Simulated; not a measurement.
**Li2TeO3 (C2/m): V_O (site 2), q = +1**

How does the lattice of Li2TeO3 (C2/m) respond to V_O (site 2) at charge +1, and which states lie at the filling edge? The model is a cell of 48 host atoms with 1 O taken out.

Calculated with an electronic-structure code; plane-wave PAW DFT, LDA; relaxation and single points of a defect supercell at fixed charge in a uniform background.

### Step 1. The starting structure

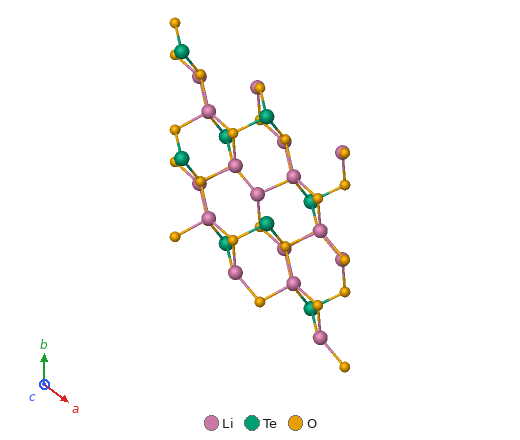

The cell as given, from above (lithium pink, tellurium teal, oxygen orange). Some periodic images of atoms are drawn too.

The cell holds 47 atoms: 16 Li, 8 Te and 23 O. Its edges and angles: a = 10.618 Å, b = 10.618 Å, c = 13.186 Å, α = 91.9°, β = 91.9°, γ = 127.3°. It derives from Li2TeO3 (space group C2/m). Vacuum lies along c. Nearest the centre at fractional (0.329, 0.478, 0.080): Te5 at 1.86 Å, Li12 at 1.89 Å, Li37 at 1.93 Å, Li4 at 1.94 Å, Li2 at 2.79 Å, O8 at 2.81 Å, O9 at 2.84 Å, O21 at 2.87 Å. The cell carries charge +1.

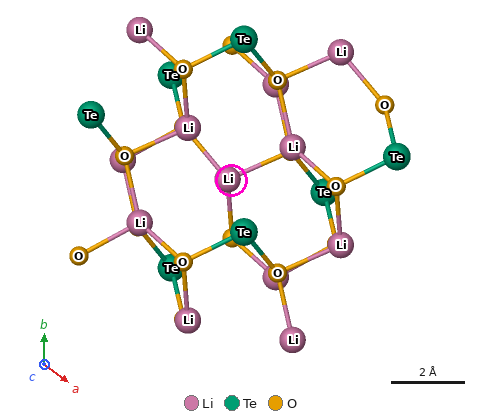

The atoms within 5 Å of the centre. A ring marks the centre wherever it is empty.

As a file:

```xyz
47
Lattice="4.7091 -9.5163 -0.0046 4.7091 9.5163 -0.0046 -0.9961 0.0000 13.1484" Properties=species:S:1:pos:R:3
Li    0.9331   -1.5007    0.8900
Li    0.9331    1.5007    0.8900
Li    2.7800   -1.5007   12.2538
Li    2.7800    1.5007   12.2538
Te    3.3060    0.0000    2.1716
Te    0.4071    0.0000   10.9722
O     2.2559    0.0000   11.2258
O     1.4571    0.0000    1.9180
O     3.7214   -1.4215    1.0463
O    -0.0083   -1.4215   12.0975
O    -0.0083    1.4215   12.0975
Li    3.2877    3.2575    0.8877
Li    3.2877    6.2588    0.8877
Li    5.1345    3.2575   12.2515
Li    5.1345    6.2588   12.2515
Te    5.6606    4.7581    2.1693
Te    2.7616    4.7581   10.9699
O     4.6105    4.7581   11.2235
O     3.8117    4.7581    1.9157
O     6.0759    3.3366    1.0440
O     2.3463    3.3366   12.0952
O     6.0759    6.1797    1.0440
O     2.3463    6.1797   12.0952
Li    3.2877   -6.2588    0.8877
Li    3.2877   -3.2575    0.8877
Li    5.1345   -6.2588   12.2515
Li    5.1345   -3.2575   12.2515
Te    5.6606   -4.7581    2.1693
Te    2.7616   -4.7581   10.9699
O     4.6105   -4.7581   11.2235
O     3.8117   -4.7581    1.9157
O     6.0759   -6.1797    1.0440
O     2.3463   -6.1797   12.0952
O     6.0759   -3.3366    1.0440
O     2.3463   -3.3366   12.0952
Li    5.6423   -1.5007    0.8854
Li    5.6423    1.5007    0.8854
Li    7.4891   -1.5007   12.2492
Li    7.4891    1.5007   12.2492
Te    8.0151    0.0000    2.1670
Te    5.1162    0.0000   10.9676
O     6.9651    0.0000   11.2212
O     6.1663    0.0000    1.9134
O     8.4305   -1.4215    1.0417
O     4.7008   -1.4215   12.0929
O     8.4305    1.4215    1.0417
O     4.7008    1.4215   12.0929
```

Known beforehand: the electronic dielectric constant, principal values (1.60, 2.10, 2.36), and the static one, principal values (1.80, 3.21, 4.27), computed on the host (DFPT, PBEsol, on the LDA cell), and a cell off the functional's own equilibrium shifts the ionic part.

The cell's shortest repeat is 9.4 Å.

Spin is on, and the cell's moment is fixed at 1 μB.

### Step 2. Geometry, LDA

Each atom starts 0.05 Å or so off its site in a random direction. Forces are taken at the zone centre alone. The cell holds 1 electron fewer than the neutral one, with a uniform background that keeps it neutral on the whole. The electron count is odd, so at least one spin is unpaired; this run locks the moment at 1 μB.

Contents of qp1_M1.relax_smeared/input.yaml:

```yaml
crystal:
  lattice:
    - [2.35456874, -4.75814005, -0.00229975]
    - [2.35456874, 4.75814005, -0.00229975]
    - [-0.99605354, 0.0, 13.148413]
  atoms:
    - { symbol: Li, position: [0.37017764, 0.05478908, 0.06776224] }
    - { symbol: Li, position: [0.05478908, 0.37017764, 0.06776224] }
    - { symbol: Li, position: [0.94521092, 0.62982236, 0.93223776] }
    - { symbol: Li, position: [0.62982236, 0.94521092, 0.93223776] }
    - { symbol: Te, position: [0.7370288, 0.7370288, 0.16541703] }
    - { symbol: Te, position: [0.2629712, 0.2629712, 0.83458297] }
    - { symbol: O, position: [0.65969119, 0.65969119, 0.85401046] }
    - { symbol: O, position: [0.34030881, 0.34030881, 0.14598954] }
    - { symbol: O, position: [0.95651492, 0.65775926, 0.07986125] }
    - { symbol: O, position: [0.34224074, 0.04348508, 0.92013875] }
    - { symbol: O, position: [0.65775926, 0.95651492, 0.07986125] }
    - { symbol: O, position: [0.04348508, 0.34224074, 0.92013875] }
  supercell: [2, 2, 1]
  defects: [{ vacancy: 10 }]
total_charge: 1
basis:
  ecutwfc: 420
  xc_grid: 2
hamiltonian:
  xc: lda
kpoints:
  mp_grid: { grid: [1, 1, 1] }
magnetization:
  spin_polarized: true
  initial_magnetization: 1
  spin_locking: { lock_magnetization: hard }
scf:
  occupations: { method: fermi_dirac, width: 0.01 }
  max_iter: 60
output:
  forces: true
  charged_corrections:
    epsilon: [[2.36, 0.0, -0.04], [0.0, 2.1, 0.0], [-0.04, 0.0, 1.6]]
    static_epsilon: [[4.27, 0.0, -0.11], [0.0, 3.21, 0.0], [-0.11, 0.0, 1.8]]
relax:
  f_tol: 0.01
  max_steps: 80
  random_displacement: { amplitude: 0.05, seed: 7 }
checkpoint:
  write: "../qp1_M1.relax_smeared.run"
  compress: false
  write_wavefunctions: true
  write_every: 100000
```

Run with:

```bash
$ dft run input.yaml --threads 4 --pin off --max-ram 7536MiB --backend cpu --events-out ev --progress --plain --runs-dir out
```

Numbers of over 12 decimals in the logs are rounded to 6 here.

Log:

```text
[... repeated set-up lines and file paths are left out, and long positions are rounded to six places ...]
Engine: dft, x86_64-unknown-linux-gnu
Pseudopotentials: kind: paw
Pseudopotential: Li, paw, valence charge 3, recommended cutoff 420 eV (normal), Li.paw
Pseudopotential: Te, paw, valence charge 16, recommended cutoff 420 eV (normal), Te.paw
Pseudopotential: O, paw, valence charge 6, recommended cutoff 420 eV (normal), O.paw
Functional definition: SPW92
  exchange = slater_x
  correlation = pw_c
Crystal: 47 atoms, lattice volume = 1178.365 Å³
Basis set: ecut = 420 eV, 23013 PW (Γ), exchange–correlation on 144×144×180 points (8 copies of the dense FFT grid, shifted against one another)
Bands: 204, of which v1, the nominal top of the filled ones, is band 157 counted from 1 (156 counted from 0)
Symmetry: 1 space group operations
k-points: 1
Non-local potential: Li, projectors of the file, l = 0: 3, l = 1: 2, l = 2: 1
Non-local potential: Te, projectors of the file, l = 0: 2, l = 1: 2, l = 2: 2, l = 3: 2
Non-local potential: O, projectors of the file, l = 0: 2, l = 1: 2, l = 2: 1
PAW form: soft (Blöchl's): semilocal exchange-correlation on the pseudo side does not see the compensation charge
PAW frozen core: Te, regenerated for the run's functional, and the local potential with it (the file was generated under x = pbe(κ = 0.804, μ = 0.219515), c = pbe(β = 0.066725))
PAW frozen core: O, regenerated for the run's functional, and the local potential with it (the file was generated under x = pbe(κ = 0.804, μ = 0.219515), c = pbe(β = 0.066725))
PAW one-centre angular grid: Li, 110 points (default); XC on 64 Gauss nodes
PAW one-centre angular grid: Te, 590 points (default); XC on 64 Gauss nodes
PAW one-centre angular grid: O, 110 points (default); XC on 64 Gauss nodes
Initial density: superposition of atomic densities (neutral atoms scaled as one to the charged cell's electrons: chi_scale 0, normalization atom)
Starting moments: Σ|m| = 1 μB on 47 of 47 sites
Initial wavefunctions: pseudopotential atomic-orbital guess
Functional: x = slater, c = lda
SCF iter   1: F=—  HF=-70702.960510 eV  |F-HF|=—  |Δ(HF+E_count)|=         —  Δρ=5.91e-2 (↑5.79e-2 ↓5.91e-2)  dr2=2.40e2  dr2_m=1.06e-1  M=1.000 μB ∫|m|=1.044 μB  β_m=0.30  ethr=3.10e-3  ⟨swp⟩=8.0  Hψ=1820  notcnv=0  defer=40
preconditioner: auto → Resta (q_TF=auto, 2.187 Å⁻¹)  ε∞=2.2  [insulator: Δε(μ)=2.545 eV  Ē_g=12.425 eV  σ=0.010 eV  W_gap=1.00  n_scr=208 (ndim 8)  ℏωp=13.5 eV  f_vac=0.447  D(μ)=0.00/eV (n_scr^D=0)  ε∞_Penn≈2.2  vacuum switching on, ρ_ref=1.1e-2 e/Å³]
spin=Collinear: Resta preconditioning applied to the charge; magnetization (m = ρ↑ − ρ↓) channel mixes plain (no charge-response kernel on spin).
SCF iter   2: F=—  HF=-70641.818869 eV  |F-HF|=—  |Δ(HF+E_count)|=    6.11e1  Δρ=1.82e-2 (↑1.77e-2 ↓1.82e-2)  dr2=3.05e1  dr2_m=7.94e-2  M=1.000 μB ∫|m|=1.042 μB  β_m=0.36  ethr=3.10e-3  ⟨swp⟩=3.0  Hψ=828  notcnv=0  defer=85
SCF iter   3: F=—  HF=-70633.766504 eV  |F-HF|=—  |Δ(HF+E_count)|=    8.05e0  Δρ=1.13e-2 (↑1.12e-2 ↓1.13e-2)  dr2=3.32e0  dr2_m=3.98e-2  M=1.000 μB ∫|m|=1.068 μB  β_m=0.55  ethr=3.10e-3  ⟨swp⟩=4.0  Hψ=624  notcnv=0  defer=85
SCF iter   4: F=—  HF=-70632.810199 eV  |F-HF|=—  |Δ(HF+E_count)|=   9.56e-1  Δρ=3.54e-3 (↑3.21e-3 ↓3.54e-3)  dr2=6.98e-1  dr2_m=5.76e-3  M=1.000 μB ∫|m|=1.050 μB  β_m=0.56  ethr=1.06e-3  ⟨swp⟩=4.0  Hψ=629  notcnv=0  defer=85
SCF iter   5: F=—  HF=-70632.719697 eV  |F-HF|=—  |Δ(HF+E_count)|=   9.05e-2  Δρ=2.09e-3 (↑1.78e-3 ↓2.09e-3)  dr2=1.81e-1  dr2_m=1.64e-3  M=1.000 μB ∫|m|=1.045 μB  β_m=0.49  ethr=2.23e-4  ⟨swp⟩=3.5  Hψ=545  notcnv=0  defer=85
SCF iter   6: F=—  HF=-70632.695485 eV  |F-HF|=—  |Δ(HF+E_count)|=   2.42e-2  Δρ=5.79e-4 (↑5.32e-4 ↓5.79e-4)  dr2=1.60e-2  dr2_m=1.38e-4  M=1.000 μB ∫|m|=1.045 μB  β_m=0.55  ethr=5.77e-5  ⟨swp⟩=4.0  Hψ=693  notcnv=0  defer=85
SCF iter   7: F=—  HF=-70632.694330 eV  |F-HF|=—  |Δ(HF+E_count)|=   1.16e-3  Δρ=3.72e-4 (↑3.25e-4 ↓3.72e-4)  dr2=5.58e-3  dr2_m=3.96e-5  M=1.000 μB ∫|m|=1.045 μB  β_m=0.47  ethr=5.11e-6  ⟨swp⟩=3.0  Hψ=544  notcnv=0  defer=85
SCF iter   8: F=—  HF=-70632.693784 eV  |F-HF|=—  |Δ(HF+E_count)|=   5.46e-4  Δρ=8.99e-5 (↑8.02e-5 ↓8.99e-5)  dr2=4.66e-4  dr2_m=4.67e-6  M=1.000 μB ∫|m|=1.045 μB  β_m=0.61  ethr=1.78e-6  ⟨swp⟩=2.0  Hψ=533  notcnv=0  defer=85
SCF iter   9: F=—  HF=-70632.694118 eV  |F-HF|=—  |Δ(HF+E_count)|=   3.34e-4  Δρ=5.76e-5 (↑5.76e-5 ↓5.55e-5)  dr2=1.43e-4  dr2_m=5.40e-7  M=1.000 μB ∫|m|=1.045 μB  β_m=0.52  ethr=1.49e-7  ⟨swp⟩=2.0  Hψ=644  notcnv=0  defer=85
SCF iter  10: F=—  HF=-70632.694099 eV  |F-HF|=—  |Δ(HF+E_count)|=   1.87e-5  Δρ=1.65e-5 (↑1.59e-5 ↓1.65e-5)  dr2=1.43e-5  dr2_m=1.22e-7  M=1.000 μB ∫|m|=1.045 μB  β_m=0.49  ethr=4.58e-8  ⟨swp⟩=2.0  Hψ=518  notcnv=0  defer=85
SCF iter  11: F=—  HF=-70632.694097 eV  |F-HF|=—  |Δ(HF+E_count)|=   2.28e-6  Δρ=5.67e-6 (↑5.67e-6 ↓5.63e-6)  dr2=8.34e-7  dr2_m=2.68e-8  M=1.000 μB ∫|m|=1.045 μB  β_m=0.55  ethr=7.99e-10  ⟨swp⟩=4.0  Hψ=1161  notcnv=0
SCF iter  12: F=-70632.694097 eV  HF=-70632.694097 eV  |F-HF|=2.26e-7  |Δ(HF+E_count)|=   1.71e-7  Δρ=3.34e-6 (↑3.34e-6 ↓3.18e-6)  dr2=3.63e-7  dr2_m=6.07e-9  M=1.000 μB ∫|m|=1.045 μB  ethr=2.67e-10  ⟨swp⟩=3.0  Hψ=927  notcnv=0
SCF 1 converged in 12 iterations: F = -70632.694097 eV  dr2 = 3.63e-7
  greatest PAW one-centre occupation: 1.000 electrons in one spin orbital (limit 2), on the Li atom at site 12 (counted from 0), in its partial waves of l = 0
relax step   1: F+E_penalty+E_count = -70632.69409667 eV  Δ(F+E_penalty+E_count) = +0.000e0 eV  max|allowed force component| = 2.091e0 eV/Å  Δτ_max = 0.0000 Å  (12 SCF iters, dr2 threshold 2.50e-6 eV, accepted)
[... the SCF cycles and remarks between the steps are left out from here to the last step ...]
relax step   2: F+E_penalty+E_count = -70633.73305163 eV  Δ(F+E_penalty+E_count) = -1.039e0 eV  max|allowed force component| = 9.499e-1 eV/Å  Δτ_max = 0.1948 Å  (7 SCF iters, dr2 threshold 1.00e-4 eV, accepted)
relax step   3: F+E_penalty+E_count = -70634.00627323 eV  Δ(F+E_penalty+E_count) = -2.732e-1 eV  max|allowed force component| = 2.912e-1 eV/Å  Δτ_max = 0.1790 Å  (7 SCF iters, dr2 threshold 5.64e-5 eV, accepted)
relax step   4: F+E_penalty+E_count = -70634.09310312 eV  Δ(F+E_penalty+E_count) = -8.683e-2 eV  max|allowed force component| = 1.928e-1 eV/Å  Δτ_max = 0.2000 Å  (8 SCF iters, dr2 threshold 7.96e-6 eV, accepted)
relax step   5: F+E_penalty+E_count = -70634.10612890 eV  Δ(F+E_penalty+E_count) = -1.303e-2 eV  max|allowed force component| = 1.236e-1 eV/Å  Δτ_max = 0.0249 Å  (7 SCF iters, dr2 threshold 3.49e-6 eV, accepted)
relax step   6: F+E_penalty+E_count = -70634.10933842 eV  Δ(F+E_penalty+E_count) = -3.210e-3 eV  max|allowed force component| = 5.103e-2 eV/Å  Δτ_max = 0.0136 Å  (6 SCF iters, dr2 threshold 6.27e-6 eV, accepted)
relax step   7: F+E_penalty+E_count = -70634.11136231 eV  Δ(F+E_penalty+E_count) = -2.024e-3 eV  max|allowed force component| = 3.616e-2 eV/Å  Δτ_max = 0.0137 Å  (8 SCF iters, dr2 threshold 4.44e-7 eV, accepted)
relax step   8: F+E_penalty+E_count = -70634.11341553 eV  Δ(F+E_penalty+E_count) = -2.053e-3 eV  max|allowed force component| = 9.833e-3 eV/Å  Δτ_max = 0.0346 Å  (9 SCF iters, dr2 threshold 2.23e-7 eV, accepted)
relax step   9: F+E_penalty+E_count = -70634.11341553 eV  Δ(F+E_penalty+E_count) = -2.052e-9 eV  max|allowed force component| = 9.833e-3 eV/Å  Δτ_max = 0.0000 Å  (2 SCF iters, accepted)
relax step  10: F+E_penalty+E_count = -70634.11390998 eV  Δ(F+E_penalty+E_count) = -4.944e-4 eV  max|allowed force component| = 1.405e-2 eV/Å  Δτ_max = 0.0149 Å  (9 SCF iters, accepted)
relax step  11: F+E_penalty+E_count = -70634.11398535 eV  Δ(F+E_penalty+E_count) = -7.537e-5 eV  max|allowed force component| = 9.904e-3 eV/Å  Δτ_max = 0.0031 Å  (6 SCF iters, dr2 threshold 1.97e-7 eV, accepted)
iter 1 solved again at ethr=1.40e-11 eV; its pass at ethr=3.10e-3 eV (dr2=4.38e-8 eV) is discarded
SCF iter   1: F=—  HF=-70634.113985 eV  |F-HF|=—  |Δ(HF+E_count)|=         —  Δρ=1.08e-6 (↑1.08e-6 ↓1.05e-6)  dr2=4.39e-8  dr2_m=7.14e-10  M=1.000 μB ∫|m|=1.043 μB  β_m=0.30  ethr=1.40e-11  ⟨swp⟩=1.0  Hψ=1136  notcnv=0  defer=78
SCF iter   2: F=-70634.113985 eV  HF=-70634.113985 eV  |F-HF|=3.00e-9  |Δ(HF+E_count)|=   3.70e-9  Δρ=5.32e-7 (↑5.32e-7 ↓5.23e-7)  dr2=8.46e-9  dr2_m=4.30e-10  M=1.000 μB ∫|m|=1.043 μB  ethr=1.40e-11  ⟨swp⟩=3.0  Hψ=889  notcnv=0
SCF 12 converged in 2 iterations: F = -70634.113985 eV  dr2 = 8.46e-9
relax step  12: F+E_penalty+E_count = -70634.11398537 eV  Δ(F+E_penalty+E_count) = -2.254e-8 eV  max|allowed force component| = 9.915e-3 eV/Å  Δτ_max = 0.0000 Å  (2 SCF iters, accepted)
NSCF: frozen V_eff on 1 k-points
the band table was solved once a step of the walk had ended and its energy, with any forces and stress, was formed, with the checks that follow a solve (1951 applications of the Hamiltonian). They found nothing against the state; [...]
SCF converged after 2 iterations
Magnetization: 1.0000 μB (157.0000 up, 156.0000 down)
Absolute magnetization: 1.0464 μB (∫|ρ↑−ρ↓|, with the PAW one-centre terms)
Spin contamination: 0.0011 ħ² per cell (⟨S²⟩ above its minimum at these occupations)
Per-site moments (μB) at R_I (Å): [(-6.391513854601113e-5, 0.783806), (0.00192841, 0.778109), (0.00152819, 0.774509), [... 44 left out ...]
Free energy (F): -70634.113985 eV
Harris-Foulkes:  -70634.113985 eV  (|F-HF|=3.00e-9)
Internal energy: -70634.113985 eV  (E = F + TS)
E sigma→0 (E₀):  -70634.113985 eV
Fermi energy:    0.497720 (↑ 1.605501, ↓ -0.029175) eV
--- Per-component energies (eV) ---
  E_band       = -5713.488835
  E_kinetic    = 5847.112253
  E_local      = -86207.803820  (includes V_loc(G=0)·N_el)
  E_nonlocal   = -1806.992192
  E_hartree    = 41885.176619
  E_xc         = -2826.084424
  E_vxc        = -3203.175563  (∫ρ·V_xc dr)
  E_paw        = -39777.738894  (= ΣΔE_a)
  E_vpaw       = -4113.036959  (= ΣTr[D̂ρ^β])
  E_aug_tail   = 0.055546  (compensation charges beyond the density's cutoff)
  E_ewald      = 12244.502443
  E_core_change = 7.658484  (= ΣΔE_core)
  E_smearing   = -0.000000  (= −TS)
  E_closure    = -0.000000  (closes the sum)
  E_deformation_potential = 7.263988  (in the stress; not in F)
  Σ components = -70634.113985   (vs F -70634.113985, Δ=0.00e0)
--- Forces (eV/Å), atoms counted from 1 ---
  atom   1  Li    -0.00064636     0.00091310    -0.00141995
  atom   2  Li    -0.00021463    -0.00089042    -0.00103243
  [... 1 atom left out ...]
  atom   4  Li    -0.00162519    -0.00181501    -0.00081317
  atom   5  Te    -0.00098613    -0.00190825    -0.00316664
  [... 2 atoms left out ...]
  atom   8  O      0.00173711    -0.00252825     0.00248106
  atom   9  O     -0.00058949     0.00154789     0.00096594
  [... 2 atoms left out ...]
  atom  12  Li    -0.00044463     0.00203840     0.00194667
  [... 8 atoms left out ...]
  atom  21  O      0.00370055    -0.00059326     0.00119144
  [... 15 atoms left out ...]
  atom  37  Li     0.00204897     0.00027471    -0.00018864
  [... 5 atoms left out ...]
  atom  43  O      0.00337694    -0.00123195     0.00146704
  [... 3 atoms left out ...]
  atom  47  O     -0.00057582    -0.00018382     0.00070966
  max |Σ_I F_I| component: 4.95e-5 eV/Å
--- Charged-cell corrections in eV (Makov–Payne, q = +1.000 e, ε = [[4.270, 0.000, -0.110], [0.000, 3.210, 0.000], [-0.110, 0.000, 1.800]]) ---
  F (periodic)     = -70634.113985  (uncorrected; the corrections below are reported, never added to it)
  E_corr1          = +0.532165  (monopole, q²α_M/2ε̄L, of the cell on which ε is isotropic)
  F Makov-Payne    = -70633.581820  (F + E_corr1; no measured alignment; for a localised charge, not one spread in a band: unchecked)
  no potential alignment in this run, which stands beside a crystal: run the host's input off dft write-host-input, and read the two finished runs by dft place-levels (neither reads a slab, a wire or a sheet, whose cell leaves a vacuum)
--- Band table (eV) ---
  k-point 0 ↑: bands = ["-42.4586", "-42.3969", "-42.2894", "-42.0091", [... 196 left out ...] "8.2317", "8.3033", "8.4563", "8.5608"]
  k-point 0 ↓: bands = ["-42.4572", "-42.3960", "-42.2888", "-42.0050", [... 196 left out ...] "8.2429", "8.3203", "8.5053", "8.6057"]
--- Relaxed structure (12 steps of the walk, 12 accepted, 0 SCFs on fresh bases) ---
  F+E_penalty+E_count = -70634.11398537 eV   max|allowed force component| = 9.915e-3 eV/Å
  atoms:
    - { symbol: Li, position: [0.189997, 0.028873, 0.073123] }
    - { symbol: Li, position: [0.015605, 0.174607, 0.065529] }
    [... 1 atom left out ...]
    - { symbol: Li, position: [0.311360, 0.480678, 0.895569] }
    - { symbol: Te, position: [0.371578, 0.374282, 0.165769] }
    [... 2 atoms left out ...]
    - { symbol: O, position: [0.171825, 0.178276, 0.141327] }
    - { symbol: O, position: [0.481687, 0.331126, 0.083795] }
    [... 2 atoms left out ...]
    - { symbol: Li, position: [0.173468, 0.544366, 0.053125] }
    [... 8 atoms left out ...]
    - { symbol: O, position: [0.169302, 0.521495, 0.911130] }
    [... 15 atoms left out ...]
    - { symbol: Li, position: [0.575814, 0.729854, 0.055822] }
    [... 5 atoms left out ...]
    - { symbol: O, position: [0.666252, 0.664395, 0.144250] }
    [... 3 atoms left out ...]
    - { symbol: O, position: [0.519790, 0.665039, 0.915837] }
```

It took 42 s on 4 threads of AMD EPYC 9R45, shared host; peak memory 1.7 GiB; 2.6 min of CPU time.

(Continued in part 2 of 2.)

[Logs are printed without paths, hosts, clocks, repeated set-up lines and the standing remarks that a program may print on its own settings, such as how far it seeks lower states.]

[Hosts, paths, dates, database ids (printed as entryN), source tags and the programs' standing remarks are cut or masked in the printed files.]

[A defect's name tells the site on which it was built; relaxed atoms can leave that site.]

[For some hosts the program warned that the k-mesh of the response run may be too coarse for force constants and the static dielectric constant; such warnings are not shown here.]
